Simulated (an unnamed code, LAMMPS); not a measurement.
# Structural relaxation of water on MgO(100), from a frame at 300 K (142 atoms)

Aim: bring water on MgO(100), from a frame at 300 K (142 atoms) to a nearby minimum of the energy and see what moves.

Method: Kohn-Sham DFT, RPBE+D4, PAW (set soft_2), plane waves, in the unnamed code.

**1. The structure**

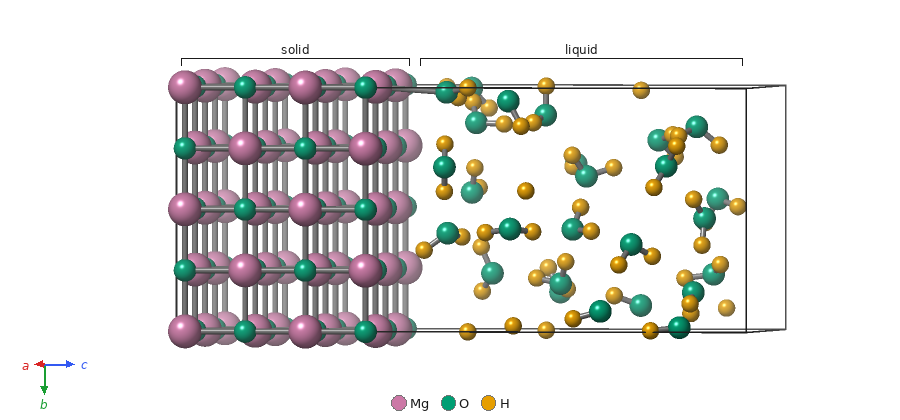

The cell as given, from the side, with the c axis across the page (magnesium pink, oxygen teal, hydrogen orange). Bonds to atoms that aren't drawn are left out. Some periodic images of atoms are drawn too.

The cell holds 142 atoms: 32 Mg, 58 O and 52 H. Cell: a = 8.420 Å, b = 8.420 Å, c = 19.919 Å, α = 90.0°, β = 90.0°, γ = 90.0°. It derives from MgO (MgO(100), 4 layers, 2 x 2 surface cells, a = 4.21 A). 26 H2O placed at random, at 0.997 g/cm³, on a fixed slab of MgO(100), 4 layers, 2 x 2 surface cells, a = 4.21 Å, filling the gap to the slab's periodic image; overlaps pushed apart, then 10 ps at 400 K with SPC/E water (Berendsen, Grigera and Straatsma, J. Phys. Chem. 91, 6269 (1987)); UFF radii (Rappe et al., J. Am. Chem. Soc. 114, 10024 (1992)) and scaled formal charges on the fixed solid. Snapshot after 20 ps at 300 K and fixed volume. Regions: solid, 64 atoms (32 Mg and 32 O); liquid, 78 atoms (26 O and 52 H).

What the set-up can't give: The network of contacts between molecules at the start is that of the classical potential that made the cell. Only the Γ point is sampled, in a cell whose shortest periodic width is 8 Å.

**2. Making the structure**

A classical potential supplies the starting structure, since it reaches far longer times than DFT.

This step: classical MD, SPC/E water (Berendsen, Grigera and Straatsma, J. Phys. Chem. 91, 6269 (1987)); UFF radii (Rappe et al., J. Am. Chem. Soc. 114, 10024 (1992)) and scaled formal charges on the fixed solid (LAMMPS 22 Jul 2025 - Update 4).

in.lmp

```
# water on MgO(100)
units real
atom_style full
boundary p p p
bond_style harmonic
angle_style harmonic
dihedral_style opls
improper_style harmonic
special_bonds lj 0 0 0.5 coul 0 0 0.75
read_data data.lmp
group solid id <= 64
group liq subtract all solid
fix hold solid setforce 0 0 0
neigh_modify exclude group solid solid
neigh_modify delay 0 every 1 check yes one 4000
comm_modify cutoff 12.0
timestep 0.5
thermo_style custom step time temp pe press density
compute tl liq temp
thermo_modify temp tl
thermo_modify norm yes
# push overlapping molecules apart
pair_style soft 2.6
pair_coeff * * 0.0
variable a equal ramp(1,60)
fix ad all adapt 1 pair soft a * * v_a
velocity liq create 400 358818 mom yes dist gaussian
fix lim liq nve/limit 0.03
fix lan liq langevin 400 400 50 358819 zero yes
thermo 1000
run 3000 post no
unfix ad
pair_style lj/cut/coul/long 7.6
pair_modify mix arithmetic
# [... 23 lines left out ...]
compute msd liq msd com yes
thermo 5000
fix md liq nvt temp 300 300 100
run 20000 post no
print "== T300: mean square displacement over the hold $(c_msd[4]:%.2f) A^2"
unfix md
uncompute msd
write_dump all custom T300.dump id type xs ys zs modify sort id
```

Launch:

```bash
$ lmp -in in.lmp -log none -nocite
```

Numbers of over 12 decimals in the logs are rounded to 6 here.

Log:

```text
LAMMPS (22 Jul 2025 - Update 4)
Reading data file ...
  orthogonal box = (0 0 0) to (8.42 8.42 19.91867)
  142 atoms
  orthogonal box = (0 0 0) to (8.42 8.42 19.91867)
  52 bonds
  26 angles
WARNING: Temperature for thermo pressure is not for group all
   Step          Time           Temp          PotEng         Press         Density
         0   0              400            0.22067355     5961.8287      2.0673431
      1000   500            388.73405      0.58168509     23440.542      2.0673431
      2000   1000           395.40362      0.46375465     23528.613      2.0673431
      3000   1500           345.21175      0.38438162     23371.595      2.0673431
PPPM initialization ...
  G vector (1/distance) = 0.37445348
  grid = 8 8 15
  estimated relative force accuracy = 6.4067555e-05
WARNING: Neighbor exclusions used with KSpace solver may give inconsistent Coulombic energies
   Step          Time           Temp          PotEng         Press         Density
      3000   1500           345.21175     -30.826715      28998.546      2.0673431
      3100   1550           345.21175     -33.870411     -1830.2435      2.0673431
      3149   1574.5         345.21175     -34.050342      928.78543      2.0673431
[... 11 lines left out ...]
      2000   1000           374.00821     -33.534         2605.3791      2.0673431
WARNING: Neighbor exclusions used with KSpace solver may give inconsistent Coulombic energies
   Step          Time           Temp          PotEng         Press         Density
      2000   1000           564.67906     -33.771636      358.27883      2.0673431
      2500   1500           388.13042     -33.578002      519.57383      2.0673431
[... 4 lines left out ...]
WARNING: Neighbor exclusions used with KSpace solver may give inconsistent Coulombic energies
   Step          Time           Temp          PotEng         Press         Density
[... 4 lines left out ...]
WARNING: Neighbor exclusions used with KSpace solver may give inconsistent Coulombic energies
   Step          Time           Temp          PotEng         Press         Density
[... 2 lines left out ...]
     25000   24000          270.60006     -33.803116      2559.4174      2.0673431
     30000   29000          263.23344     -33.881896      1867.2965      2.0673431
     35000   34000          358.41032     -33.811495      3888.5028      2.0673431
     37000   36000          341.25588     -33.89115       301.50245      2.0673431
== T300: mean square displacement over the hold 16.84 A^2
```

The input also reads data.lmp (atoms, bonds and types; not printed here).

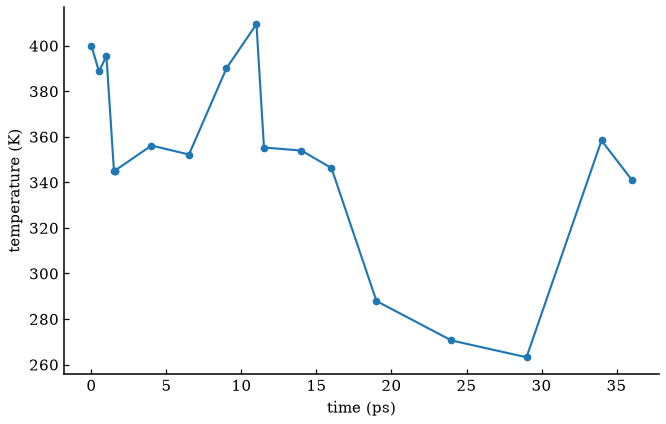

Temperature against time.

**3. Single point at the start**

A single point comes first, to see the forces before anything moves.

input.yaml

```yaml
crystal:
  lattice:
    - [8.42, 0.0, 0.0]
    - [0.0, 8.42, 0.0]
    - [0.0, 0.0, 19.91867]
  atoms:
    - { symbol: Mg, position: [0.0, 0.0, 0.0] }
    - { symbol: O, position: [0.25, 0.0, 0.0] }
    - { symbol: Mg, position: [0.0, 0.25, 0.10568] }
    - { symbol: O, position: [0.25, 0.25, 0.10568] }
    - { symbol: Mg, position: [0.25, 0.0, 0.10568] }
    - { symbol: O, position: [0.0, 0.0, 0.10568] }
    - { symbol: Mg, position: [0.25, 0.25, 0.0] }
    - { symbol: O, position: [0.0, 0.25, 0.0] }
    - { symbol: Mg, position: [0.0, 0.0, 0.21136] }
    - { symbol: O, position: [0.25, 0.0, 0.21136] }
    - { symbol: Mg, position: [0.0, 0.25, 0.31704] }
    - { symbol: O, position: [0.25, 0.25, 0.31704] }
    - { symbol: Mg, position: [0.25, 0.0, 0.31704] }
    - { symbol: O, position: [0.0, 0.0, 0.31704] }
    - { symbol: Mg, position: [0.25, 0.25, 0.21136] }
    - { symbol: O, position: [0.0, 0.25, 0.21136] }
    - { symbol: Mg, position: [0.0, 0.5, 0.0] }
    - { symbol: O, position: [0.25, 0.5, 0.0] }
    - { symbol: Mg, position: [0.0, 0.75, 0.10568] }
    - { symbol: O, position: [0.25, 0.75, 0.10568] }
    - { symbol: Mg, position: [0.25, 0.5, 0.10568] }
    - { symbol: O, position: [0.0, 0.5, 0.10568] }
    - { symbol: Mg, position: [0.25, 0.75, 0.0] }
    - { symbol: O, position: [0.0, 0.75, 0.0] }
    - { symbol: Mg, position: [0.0, 0.5, 0.21136] }
    - { symbol: O, position: [0.25, 0.5, 0.21136] }
    - { symbol: Mg, position: [0.0, 0.75, 0.31704] }
    - { symbol: O, position: [0.25, 0.75, 0.31704] }
    - { symbol: Mg, position: [0.25, 0.5, 0.31704] }
    - { symbol: O, position: [0.0, 0.5, 0.31704] }
    - { symbol: Mg, position: [0.25, 0.75, 0.21136] }
    - { symbol: O, position: [0.0, 0.75, 0.21136] }
    [... 104 atom lines left out ...]
    - { symbol: O, position: [0.86156, 0.05574, 0.55793] }
    - { symbol: H, position: [0.88201, 0.15834, 0.58169] }
    - { symbol: H, position: [0.9425, 0.97549, 0.57205] }
    - { symbol: O, position: [0.5354, 0.11682, 0.6006] }
    - { symbol: H, position: [0.64561, 0.14661, 0.58676] }
    - { symbol: H, position: [0.52494, 0.99852, 0.60092] }
kpoints:
  mp_grid: { grid: [1, 1, 1] }
hamiltonian:
  xc: rpbe
  dispersion: d4
scf:
  occupations: { method: fixed }
output:
  forces: true
  stress: true
  populations: true
  dos:
    method: { smearing: { sigma: 0.08 } }
    de: 0.1
    projected:
      site_lists:
        H: [H]
        Mg: [Mg]
        O: [O]
        solid: [0, 1, 2, 3, 4, 5, 6, 7, 8, 9, 10, 11, 12, 13, 14, 15, 16, 17, 18, 19, 20, 21, 22, 23, 24, 25, 26, 27, 28, 29, 30, 31, 32, 33, 34, 35, 36, 37, 38, 39, 40, 41, 42, 43, 44, 45, 46, 47, 48, 49, 50, 51, 52, 53, 54, 55, 56, 57, 58, 59, 60, 61, 62, 63]
        liquid: [64, 65, 66, 67, 68, 69, 70, 71, 72, 73, 74, 75, 76, 77, 78, 79, 80, 81, 82, 83, 84, 85, 86, 87, 88, 89, 90, 91, 92, 93, 94, 95, 96, 97, 98, 99, 100, 101, 102, 103, 104, 105, 106, 107, 108, 109, 110, 111, 112, 113, 114, 115, 116, 117, 118, 119, 120, 121, 122, 123, 124, 125, 126, 127, 128, 129, 130, 131, 132, 133, 134, 135, 136, 137, 138, 139, 140, 141]
  eigenvalues: true
```

Launch:

```bash
$ dft run input.yaml --threads 4 --pin off --max-ram 8192MiB --backend cpu --events-out ev --progress --plain --runs-dir out
```

Log:

```text
Engine: dft, aarch64-unknown-linux-gnu
Pseudopotentials: kind: paw
Pseudopotential: Mg, paw, valence charge 10, recommended cutoff 420 eV (normal), Mg.paw
Pseudopotential: O, paw, valence charge 6, recommended cutoff 420 eV (normal), O.paw
Pseudopotential: H, paw, valence charge 1, recommended cutoff 420 eV (normal), H.paw
[... 5 lines on functional and potentials left out ...]
Crystal: 142 atoms, lattice volume = 1412.162 Å³
Basis set: ecut = 420 eV, 27567 PW (Γ), exchange–correlation on 120×120×270 points (8 copies of the dense FFT grid, shifted against one another)
Bands: 502, of which v1, the nominal top of the filled ones, is band 360 counted from 1 (359 counted from 0)
Symmetry: 1 space group operations
Space group: P1 (ITA 1), of the structure as read, at distance tolerance 1.1e-4 Å
k-points: 1
[... 9 lines on functional and potentials left out ...]
Initial density: superposition of atomic densities (neutral atoms: chi_scale 0, normalization atom), corrected by the library's trained network
Initial wavefunctions: pseudopotential atomic-orbital guess
Functional: x = rpbe, c = pbe(β = 0.066725)
SCF iter   1: F=—  HF=-95615.027829 eV  |F-HF|=—  |Δ(HF+E_count)|=         —  Δρ=5.17e-3  dr2=5.47e-1  ethr=1.77e-3  ⟨swp⟩=5.0  Hψ=1783  notcnv=0  defer=140
preconditioner: auto → Resta (q_TF=auto, 2.439 Å⁻¹)  ε∞=2.6  [insulator: Δε(μ)=3.260 eV  Ē_g=16.579 eV  n_scr=346 (ndim 8)  ℏωp=21.3 eV  f_vac=0.218  ε∞_Penn≈2.6]
SCF iter   2: F=—  HF=-95614.859392 eV  |F-HF|=—  |Δ(HF+E_count)|=   1.68e-1  Δρ=2.65e-3  dr2=1.17e-1  ethr=7.60e-5  ⟨swp⟩=2.0  Hψ=660  notcnv=0  defer=140
SCF iter   3: F=—  HF=-95614.807364 eV  |F-HF|=—  |Δ(HF+E_count)|=   5.20e-2  Δρ=1.06e-3  dr2=3.10e-2  ethr=1.63e-5  ⟨swp⟩=3.0  Hψ=542  notcnv=0  defer=140
SCF iter   4: F=—  HF=-95614.796092 eV  |F-HF|=—  |Δ(HF+E_count)|=   1.13e-2  Δρ=3.74e-4  dr2=2.43e-3  ethr=4.30e-6  ⟨swp⟩=3.0  Hψ=664  notcnv=0  defer=140
SCF iter   5: F=—  HF=-95614.795243 eV  |F-HF|=—  |Δ(HF+E_count)|=   8.49e-4  Δρ=2.39e-4  dr2=7.07e-4  ethr=3.37e-7  ⟨swp⟩=2.0  Hψ=599  notcnv=0  defer=140
SCF iter   6: F=—  HF=-95614.795034 eV  |F-HF|=—  |Δ(HF+E_count)|=   2.08e-4  Δρ=7.59e-5  dr2=7.77e-5  ethr=9.81e-8  ⟨swp⟩=2.0  Hψ=580  notcnv=0  defer=140
SCF iter   7: F=—  HF=-95614.781119 eV  |F-HF|=—  |Δ(HF+E_count)|=   1.39e-2  Δρ=2.99e-5  dr2=9.53e-6  ethr=1.08e-8  ⟨swp⟩=3.0  Hψ=878  notcnv=0  defer=140
SCF iter   8: F=—  HF=-95614.781123 eV  |F-HF|=—  |Δ(HF+E_count)|=   3.73e-6  Δρ=1.50e-5  dr2=2.40e-6  ethr=1.32e-9  ⟨swp⟩=3.0  Hψ=706  notcnv=0  defer=140
SCF iter   9: F=—  HF=-95614.781123 eV  |F-HF|=—  |Δ(HF+E_count)|=   2.69e-7  Δρ=6.17e-6  dr2=4.43e-7  ethr=3.33e-10  ⟨swp⟩=2.0  Hψ=597  notcnv=0  defer=140
SCF iter  10: F=-95614.781123 eV  HF=-95614.781123 eV  |F-HF|=2.55e-8  |Δ(HF+E_count)|=   1.07e-7  Δρ=1.89e-6  dr2=4.27e-8  ethr=1.39e-11  ⟨swp⟩=17.0  Hψ=3635  notcnv=0
SCF 1 converged in 10 iterations: F = -95614.781123 eV  dr2 = 4.27e-8
  greatest PAW one-centre occupation: 1.000 electrons in one spin orbital (limit 2), on the Mg atom at site 14 (counted from 0), in its partial waves of l = 0
SCF converged after 10 iterations
Free energy (F): -95614.781123 eV
Harris-Foulkes:  -95614.781123 eV  (|F-HF|=2.55e-8)
Internal energy: -95614.781123 eV  (E = F + TS)
E sigma→0 (E₀):  -95614.781123 eV
Fermi energy:    3.262413 eV
--- Per-component energies (eV) ---
  E_band       = -13135.170911
  E_kinetic    = 13436.937650
  E_local      = -252731.418411  (includes V_loc(G=0)·N_el)
  E_nonlocal   = 5855.834628
  E_hartree    = 115283.006463
  E_xc         = -5753.925204
  E_vxc        = -7337.966099  (∫ρ·V_xc dr)
  E_paw        = -18714.195661  (= ΣΔE_a)
  E_vpaw       = -2924.632957  (= ΣTr[D̂ρ^β])
  E_aug_tail   = 0.082788  (compensation charges beyond the density's cutoff)
  E_ewald      = 47037.322815
  E_disp       = -26.396569  (pairwise vdW)
  E_core_change = -2.029621  (= ΣΔE_core)
  E_smearing   = -0.000000  (= −TS)
  E_closure    = 0.000000  (closes the sum)
  Σ components = -95614.781123   (vs F -95614.781123, Δ=0.00e0)
--- Forces (eV/Å), atoms counted from 1 ---
  atom   1  Mg    -0.10611673     0.23455646     0.31452293
  atom   2  O      0.06170817     0.22651122    -0.28544632
  atom   3  Mg    -0.02898632    -0.02054136    -0.05533558
  atom   4  O      0.07112117     0.07875712    -0.04659415
  atom   5  Mg    -0.02212840    -0.00440126    -0.03892415
  atom   6  O      0.01234407    -0.02579057     0.12540934
  atom   7  Mg    -0.36540034    -0.33794272     0.51022954
  atom   8  O      0.05469641     0.01012070    -0.28913042
  atom   9  Mg     0.04913968     0.05631107    -0.33737844
  atom  10  O     -0.10763687    -0.06408580    -0.00348477
  atom  11  Mg    -0.10703969     0.63705329     0.03702947
  atom  12  O     -0.12041785    -0.32473715     0.09433364
  atom  13  Mg     0.73208302     0.18225341    -0.65716709
  atom  14  O      0.11360033    -0.23037011     0.70321747
[...]
atom 141  H     -0.98739610    -1.03702585     0.35195033
  atom 142  H      0.15179988     0.68236449     0.14399909
  max |Σ_I F_I| component: 5.88e-4 eV/Å
--- Stress (GPa, compression-positive) ---
       -2.881847       0.407645      -0.150471
        0.407645      -2.489227       0.209041
       -0.150471       0.209042       0.049015
  P = ⅓ Tr σ = -1.7740 GPa (-17.740 kbar)
--- Band table (eV) ---
  k-point 0: bands = ["-70.0955", "-69.8966", "-69.8958", "-69.8864", [... 486 levels ...], "15.1521", "15.1713", "15.1757", "15.1838", "15.1946", "15.1977", "15.2172", "15.2275", "15.2624", "15.2739", "15.2861", "15.3878"]
--- Löwdin populations: 142 sites ---
  site symbol       q [e]
     0     Mg      8.4431
     1      O      7.3909
     2     Mg      8.4634
[...]
141      H      0.6005
  spilling = 0.009518 (of n_electrons = 720.000000)
```

It took 36 s on 4 threads of Arm Neoverse V1, shared host; peak memory 2 GiB; 2.3 min of CPU time.

Read from the output:

| Item | Value |
| --- | --- |
| free energy | -95614.7811 eV |
| free energy per atom | -673.3435 eV/atom |
| SCF cycles | 10 |
| pressure | -1.774 GPa |
| r.m.s. force component | 0.4392 eV/Å |
| longest force | 1.592 eV/Å |
| Fermi energy | 3.262 eV |
| gap (highest filled to lowest empty level) | 2.655 eV |
| spilling of the projection | 0.009518 |

The r.m.s. force component of 0.44 eV/Å and the pressure of -1.8 GPa set the starting point.

Neighbours are counted within 1.21 Å (O-H), 2.42 Å (O-Mg).

Length of the force by element and coordination:

```csv
element,coordination,atoms,mean length of the force (eV/Å),spread,least,most
H,all,52,0.974,0.286,0.308,1.59
Mg,all,32,0.363,0.308,0.045,1.08
Mg,5,16,0.603,0.256,0.0944,1.08
Mg,6,16,0.123,0.0974,0.045,0.346
O,all,58,0.485,0.364,0.0639,1.47
O,2,26,0.699,0.352,0.232,1.47
O,5,16,0.503,0.263,0.0639,1.15
O,6,16,0.119,0.0385,0.0788,0.222
```

(Continued in part 2 of 3.)

[Logs are printed without paths, hosts, clocks, repeated set-up lines and the standing remarks that a program may print on its own settings, such as how far it seeks lower states.]

[Hosts, paths, dates, database ids (printed as entryN), source tags and the programs' standing remarks are cut or masked in the printed files.]
